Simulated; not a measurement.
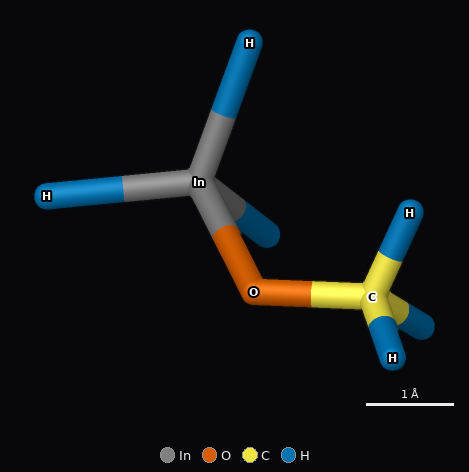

**Figure 1.** The structure (stick view, seen at a tilt). Sticks mark near contacts. Bond lengths as drawn: C–H 1.11 Å, C–O 1.38 Å, H–In 1.76 to 1.78 Å and In–O 2.10 Å.

## CH$_{6}$InO (charge −1): single-point calculation

System: CH$_{6}$InO, charge −1.
Method: RKS B2PLYP (frozen core)/def2-TZVPD.

The geometry comes from this level: r2SCAN-D4/def2-TZVPD.

The input:
```yaml
crystal:
  periodic: [false, false, false]
  atoms:
    - {symbol: In, position_ang: [-0.378513, 0.612865, -1.335689]}
    - {symbol: O, position_ang: [-0.334764, 0.569165, 0.767554]}
    - {symbol: C, position_ang: [0.314811, -0.506049, 1.340121]}
    - {symbol: H, position_ang: [-0.124030, -1.490369, 1.066046]}
    - {symbol: H, position_ang: [0.274239, -0.447307, 2.446273]}
    - {symbol: H, position_ang: [1.392306, -0.570478, 1.072644]}
    - {symbol: H, position_ang: [1.326485, 0.626359, -1.834033]}
    - {symbol: H, position_ang: [-1.263847, 2.091091, -1.712763]}
    - {symbol: H, position_ang: [-1.206688, -0.885278, -1.810133]}
basis:
  gaussian: {orbitals: def2-TZVPD, initial_orbitals: start.molden}
total_charge: -1
hamiltonian: {xc: {name: B2PLYP}}
scf: {omitted_lower_state_checks: [starts]}
```

Launched with:
```bash
dft run in.yaml --threads 4 --pin off --events-out ev --progress --plain --max-ram 3916MiB
```

The program's output:
```
Functional definition: B2PLYP
  name "B2PLYP"
  cite "Grimme, J. Chem. Phys. 124, 034108 (2006) doi:10.1063/1.2148954"
  cite "Becke, Phys. Rev. A 38, 3098 (1988) doi:10.1103/PhysRevA.38.3098"
  cite "Lee, Yang & Parr, Phys. Rev. B 37, 785 (1988) doi:10.1103/PhysRevB.37.785"
  parameter a = 0.53
  parameter c = 0.27
  exchange = (1 - a)*b88_x + a*exact_x
  correlation = (1 - c)*lyp_c + c*(mp2_os + mp2_ss)
these checks for a lower state are left out or cut short: starts
1455 factors; integrals over basis functions are off by at most 8.8e-4 eV
mean field evaluation 1: about -8342.3864 eV, gradient 6.8e0 eV
mean field evaluation 2: about -8342.4873 eV, gradient 1.3e-1 eV
mean field evaluation 4: about -8342.6264 eV, gradient 1.5e-3 eV
mean field evaluation 8: about -8342.6264 eV, gradient 2.0e-6 eV
mean field -8342.62637007 eV, -306.5858642649 hartree, gradient 2.0e-6 eV, S^2 0.000000; 0 other end points of the search recorded, 0 dependent functions left out
6 core orbitals not correlated: weight in the atoms' cores, before any rotation towards them, 1.000 or more for the frozen orbitals, at most 0.000 for the correlated occupied ones
reference -8342.62656091 eV, -306.5858712779 hartree; 15, 15 occupied and 166, 166 virtual orbitals, 1455 factors
second order -24.31586193 eV of doubles, -0.00000000 eV of singles
Total energy: -8349.19184363 eV, -306.8271409678 hartree
Checks for a lower state left out: starts
```

Key numbers:

- outcome: converged
- total energy: −8349.1918 eV
- mean-field energy: −8342.6266 eV
- SCF solution under orbital rotations: stable
- hardware: 4 threads of Arm Neoverse V1, 23 GiB of memory available, shared host
- wall time: 4.1 s (CPU time 15 s)
- peak memory: 0.48 GiB
